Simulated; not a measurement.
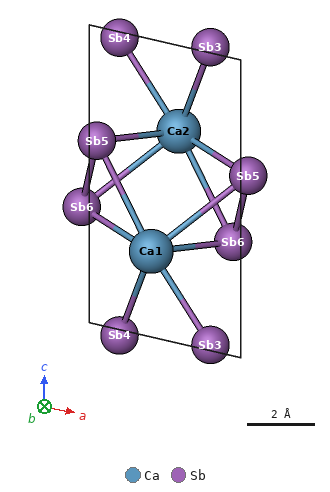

Fig. 1: The input geometry (ball-and-stick view of the cell of the calculation, along the b axis; atoms are numbered from 1 in the order of the input).

**Single-point calculation, with input and output: CaSb₂**

- system: CaSb₂ (P2₁/m, 6 atoms in the cell)
- method: DFT PBE, scalar-relativistic, plane waves, PAW; levels and slopes on a dense k mesh at the converged density, no spin polarisation

The structure derives from a Materials Project entry. Figures and captions count atoms from 1; the log counts them from 0 in places.

Input file:
```yaml
crystal:
  lattice:
    - [4.6967320623, 0.0, 0.0]
    - [0.0, 4.27080391, 0.0]
    - [-2.0292980619, 0.0, 8.7693030101]
  atoms:
    - { symbol: Ca, position: [0.40928765, 0.25, 0.28778246] }
    - { symbol: Ca, position: [0.59071235, 0.75, 0.71221754] }
    - { symbol: Sb, position: [0.80039167, 0.25, 0.01947314] }
    - { symbol: Sb, position: [0.19960833, 0.75, 0.98052686] }
    - { symbol: Sb, position: [0.0499896, 0.25, 0.61697171] }
    - { symbol: Sb, position: [0.9500104, 0.75, 0.38302829] }
basis:
  ecutwfc: 420
kpoints:
  mp_grid: { grid: [10, 10, 6] }
hamiltonian:
  xc: pbe
scf:
  occupations: { method: gaussian, width: 0.05 }
output:
  forces: true
  eigenvalues: true
  eigenstates:
    nscf_kmesh: { grid: [20, 22, 12] }
    top_band: c6
    de_dk: true
    localisation: true
  stress: true
checkpoint:
  write: ck
  compress: false
  write_wavefunctions: false
  write_every: 100000
```

Launched with:
```bash
dft run input.yaml --threads 4 --pin off --max-ram 10240MiB --backend cpu --events-out ev --progress --plain --runs-dir out
```

What the program printed:
```
Engine: dft, x86_64-unknown-linux-gnu
Pseudopotentials: kind: paw
Pseudopotential: Ca, paw, valence charge 10, recommended cutoff 420 eV (normal), Ca.paw
Pseudopotential: Sb, paw, valence charge 15, recommended cutoff 420 eV (normal), Sb.paw
Functional definition: PBE
  parameter kappa = 0.804
  parameter beta = 0.06672455060314922
  exchange = pbe_x(kappa = kappa, mu = beta*pi^2/3)
  correlation = pbe_c(beta = beta)
Crystal: 6 atoms, lattice volume = 175.902 Å³
Basis set: ecut = 420 eV, 3437 PW (Γ), exchange–correlation on 64×60×128 points (8 copies of the dense FFT grid, shifted against one another)
Bands: 48, of which v1, the nominal top of the filled ones, is band 40 counted from 1 (39 counted from 0)
Symmetry: 4 space group operations
Space group: P21/m (ITA 11), of the structure as read, at distance tolerance 5.6e-5 Å
k-points: 192 of 600
Non-local potential: Ca, projectors of the file, l = 0: 3, l = 1: 2, l = 2: 2
Non-local potential: Sb, projectors of the file, l = 0: 2, l = 1: 2, l = 2: 2, l = 3: 2
PAW form: soft (Blöchl's): semilocal exchange-correlation on the pseudo side does not see the compensation charge
PAW one-centre angular grid: Ca, 110 points (default); XC on 64 Gauss nodes
PAW one-centre angular grid: Sb, 590 points (default); XC on 64 Gauss nodes
Initial density: superposition of atomic densities (neutral atoms: chi_scale 0, normalization atom), corrected by the library's trained network
Initial wavefunctions: pseudopotential atomic-orbital guess
Functional: x = pbe(κ = 0.804, μ = 0.2195149727645171), c = pbe(β = 0.06672455060314922)
SCF iter   1: F=—  HF=-29575.359660 eV  |F-HF|=—  |Δ(HF+E_count)|=         —  Δρ=1.64e-3  dr2=7.64e-3  ethr=1.77e-3  ⟨swp⟩=11.7  Hψ=46511  notcnv=0  defer=22
preconditioner: auto → Kerker (q_TF=auto, 2.393 Å⁻¹)  [metal: Δε(μ)=0.012 eV  Ē_g=6.880 eV  σ=0.050 eV  W_gap=0.14  n_scr=44 (ndim 8)  ℏωp=13.7 eV  f_vac=0.000  D(μ)=1.29/eV (n_scr^D=2)]
SCF iter   2: F=—  HF=-29575.361549 eV  |F-HF|=—  |Δ(HF+E_count)|=   1.89e-3  Δρ=1.02e-3  dr2=3.19e-3  ethr=9.55e-6  ⟨swp⟩=2.5  Hψ=15555  notcnv=0  defer=100
SCF iter   3: F=—  HF=-29575.361596 eV  |F-HF|=—  |Δ(HF+E_count)|=   4.64e-5  Δρ=2.73e-4  dr2=4.05e-4  ethr=3.98e-6  ⟨swp⟩=2.0  Hψ=10451  notcnv=0  defer=100
SCF iter   4: F=—  HF=-29575.361540 eV  |F-HF|=—  |Δ(HF+E_count)|=   5.60e-5  Δρ=1.25e-4  dr2=7.21e-5  ethr=5.07e-7  ⟨swp⟩=2.0  Hψ=11062  notcnv=0  defer=100
SCF iter   5: F=—  HF=-29575.361548 eV  |F-HF|=—  |Δ(HF+E_count)|=   8.45e-6  Δρ=4.57e-5  dr2=1.43e-5  ethr=9.02e-8  ⟨swp⟩=2.3  Hψ=11058  notcnv=0  defer=100
SCF iter   6: F=—  HF=-29575.361545 eV  |F-HF|=—  |Δ(HF+E_count)|=   3.55e-6  Δρ=1.89e-5  dr2=2.11e-6  ethr=1.79e-8  ⟨swp⟩=2.7  Hψ=14429  notcnv=0  defer=100
SCF iter   7: F=—  HF=-29575.361546 eV  |F-HF|=—  |Δ(HF+E_count)|=   1.23e-6  Δρ=7.48e-6  dr2=3.19e-7  ethr=2.64e-9  ⟨swp⟩=2.0  Hψ=10073  notcnv=0  defer=100
SCF iter   8: F=—  HF=-29575.361546 eV  |F-HF|=—  |Δ(HF+E_count)|=   3.04e-8  Δρ=2.45e-6  dr2=2.52e-8  ethr=3.99e-10  ⟨swp⟩=2.0  Hψ=10611  notcnv=0  defer=100
SCF iter   9: F=—  HF=-29575.361546 eV  |F-HF|=—  |Δ(HF+E_count)|=  7.28e-12  Δρ=7.18e-7  dr2=1.45e-9  ethr=3.14e-11  ⟨swp⟩=3.0  Hψ=16414  notcnv=0  defer=100
SCF iter  10: F=—  HF=-29575.361546 eV  |F-HF|=—  |Δ(HF+E_count)|=  1.35e-10  Δρ=2.45e-7  dr2=1.66e-10  ethr=1.82e-12  ⟨swp⟩=2.0  Hψ=15629  notcnv=0  defer=100
SCF iter  11: F=—  HF=-29575.361546 eV  |F-HF|=—  |Δ(HF+E_count)|=  7.28e-12  Δρ=7.74e-8  dr2=2.00e-11  ethr=1.00e-12  ⟨swp⟩=1.0  Hψ=8651  notcnv=0  defer=100
SCF iter  12: F=-29575.361546 eV  HF=-29575.361546 eV  |F-HF|=3.64e-12  |Δ(HF+E_count)|=  1.09e-11  Δρ=2.33e-8  dr2=1.23e-12  ethr=1.00e-12  ⟨swp⟩=12.5  Hψ=45949  notcnv=0
SCF 1 converged in 12 iterations: F = -29575.361546 eV  dr2 = 1.23e-12
  greatest PAW one-centre occupation: 0.996 electrons in one spin orbital (limit 2), on the Sb atom at site 3 (counted from 0), in its partial waves of l = 2
```

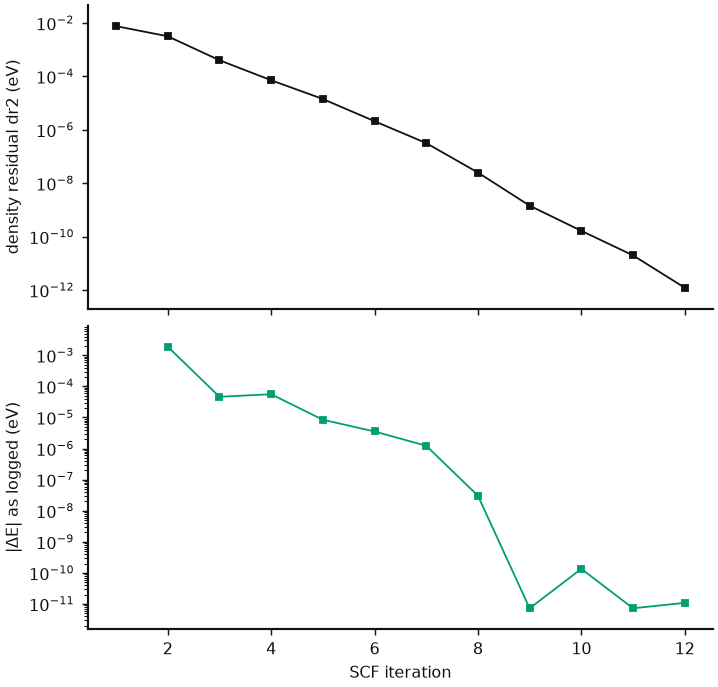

Fig. 2: Convergence of the self-consistent field: density residual dr2 and size of the energy change against the SCF iteration. The residual falls at every step.

```
NSCF: frozen V_eff on 1464 k-points
SCF converged after 12 iterations
Free energy (F): -29575.361546 eV
Harris-Foulkes:  -29575.361546 eV  (|F-HF|=3.64e-12)
Internal energy: -29575.359856 eV  (E = F + TS)
E sigma→0 (E₀):  -29575.360701 eV
Entropy (-TS):   -0.001690 eV (-0.282 meV/atom)
Fermi energy:    9.625833 eV
--- Per-component energies (eV) ---
  E_band       = -948.046050
  E_kinetic    = 1385.646047
  E_local      = -7922.059310  (includes V_loc(G=0)·N_el)
  E_nonlocal   = 1576.792350
  E_hartree    = 3425.397078
  E_xc         = -829.561520
  E_vxc        = -729.272224  (∫ρ·V_xc dr)
  E_paw        = -20019.715976  (= ΣΔE_a)
  E_vpaw       = -2109.947070  (= ΣTr[D̂ρ^β])
  E_aug_tail   = -0.000019  (compensation charges beyond the density's cutoff)
  E_ewald      = -7191.858506
  E_smearing   = -0.001690  (= −TS)
  E_closure    = -0.000000  (closes the sum)
  Σ components = -29575.361546   (vs F -29575.361546, Δ=0.00e0)
--- Forces (eV/Å), atoms counted from 1 ---
  atom   1  Ca     0.00450234    -0.00000000     0.04366858
  atom   2  Ca    -0.00450234     0.00000000    -0.04366858
  atom   3  Sb    -0.30529784    -0.00000000    -0.00562212
  atom   4  Sb     0.30529784     0.00000000     0.00562212
  atom   5  Sb    -0.00875466    -0.00000000     0.16606633
  atom   6  Sb     0.00875466     0.00000000    -0.16606633
  max |Σ_I F_I| component: 0.00e0 eV/Å
--- Stress (GPa, compression-positive) ---
        0.498660      -0.000000      -0.085134
       -0.000000       0.512799      -0.000000
       -0.085134      -0.000000      -0.149867
  P = ⅓ Tr σ = 0.2872 GPa (2.872 kbar)
--- Band table (eV; the first three rows and the last of 192) ---
  k-point 0: bands = ["-31.9707", "-31.9694", "-19.6566", "-19.6331", "-19.5974", "-19.5557", "-19.5134", "-19.4613", "-19.4536", "-19.4442", "-19.4442", "-19.4247", "-19.4156", "-19.4095", "-19.4083", "-19.4045", "-19.4039", "-19.3781", "-19.3762", "-19.3665", "-19.3416", "-19.3153", "-13.0360", "-13.0089", "-13.0000", "-12.9967", "-12.9530", "-12.9467", "-2.1429", "-1.3266", "1.2446", "3.1503", "6.2630", "6.3482", "6.7703", "7.1188", "7.1296", "7.3570", "9.0220", "9.8550", "9.9478", "10.6695", "10.6891", "10.8612", "11.8293", "12.0312", "12.3156", "12.5675"]
  k-point 1: bands = ["-31.9707", "-31.9694", "-19.6566", "-19.6331", "-19.5974", "-19.5558", "-19.5134", "-19.4611", "-19.4536", "-19.4442", "-19.4441", "-19.4249", "-19.4155", "-19.4108", "-19.4071", "-19.4045", "-19.4040", "-19.3781", "-19.3761", "-19.3666", "-19.3415", "-19.3153", "-13.0351", "-13.0097", "-13.0003", "-12.9965", "-12.9529", "-12.9468", "-2.1079", "-1.3952", "1.3367", "3.1260", "5.9364", "6.2856", "6.7906", "7.1340", "7.3241", "7.5573", "9.0179", "9.7646", "9.9071", "10.7272", "10.7628", "10.9793", "11.7730", "12.0988", "12.3077", "12.5122"]
  k-point 2: bands = ["-31.9707", "-31.9694", "-19.6566", "-19.6331", "-19.5974", "-19.5559", "-19.5133", "-19.4608", "-19.4536", "-19.4441", "-19.4439", "-19.4253", "-19.4153", "-19.4121", "-19.4059", "-19.4045", "-19.4043", "-19.3781", "-19.3760", "-19.3666", "-19.3413", "-19.3154", "-13.0332", "-13.0116", "-13.0007", "-12.9961", "-12.9526", "-12.9471", "-2.0139", "-1.5515", "1.5318", "3.0638", "5.4890", "6.2775", "6.8398", "7.1557", "7.2504", "8.1431", "8.8950", "9.7918", "9.8477", "10.7057", "10.8524", "11.1068", "11.8198", "12.2907", "12.3821", "12.4078"]
  k-point 191: bands = ["-31.9683", "-31.9683", "-19.5767", "-19.5767", "-19.5514", "-19.5514", "-19.5397", "-19.5397", "-19.4957", "-19.4957", "-19.4493", "-19.4493", "-19.4244", "-19.4244", "-19.4027", "-19.4027", "-19.3666", "-19.3666", "-19.3590", "-19.3590", "-19.3310", "-19.3310", "-13.0168", "-13.0168", "-13.0095", "-13.0095", "-12.9803", "-12.9803", "0.1913", "0.1913", "0.4639", "0.4639", "4.7381", "4.7381", "6.0007", "6.0007", "6.7399", "6.7399", "7.7014", "7.7014", "10.8377", "10.8377", "11.8820", "11.8820", "12.6756", "12.6756", "13.1385", "13.1385"]
--- Fermi surface from the table of eigenstates, both spin states counted (twice the sheets' area in a run without spin) ---
  How far the three rows differ hints at the mesh's error and does not bound it.
  reading                E - E_F (eV)   area (Å⁻²)  resistivity times mean free path along x, y, z (Ω·m²), under one mean free path over the surface
  by tetrahedra                0.0023        5.101  3.8688e-15  5.0274e-15  2.3171e-14
  by the states' slopes       -0.0119        6.055  3.5345e-15  4.1352e-15  1.5625e-14
  on every second point        0.0160        3.393  5.7636e-15  8.2441e-15  2.6793e-14
```

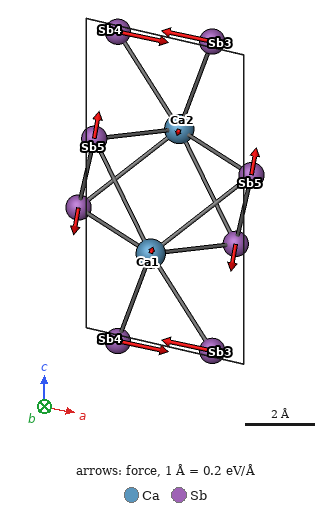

Fig. 3: Forces on the atoms as red arrows (ball-and-stick view of the cell of the calculation, along the b axis; atoms are numbered from 1 in the order of the input). The largest act on Sb3, Sb4 (0.31 eV/Å); Sb5, Sb6 (0.17 eV/Å). The geometry is not a stationary point of this energy.

Summary:

| quantity | value |
| --- | --- |
| outcome | converged |
| space group (tolerance 0.01 Å) | P2₁/m (11) |
| electrons treated | 80 |
| free energy | −29575.3615 eV |
| Fermi energy | 9.626 eV |
| pressure | 0.29 GPa |
| largest force (length of the vector) | 0.305 eV/Å |
| hardware | 4 threads of Intel Xeon @ 2.50GHz (Skylake/Cascade Lake), 64 GiB of memory available, shared host |
| wall time | 3.2 min (CPU time 12 min) |
| peak memory | 4.7 GiB |
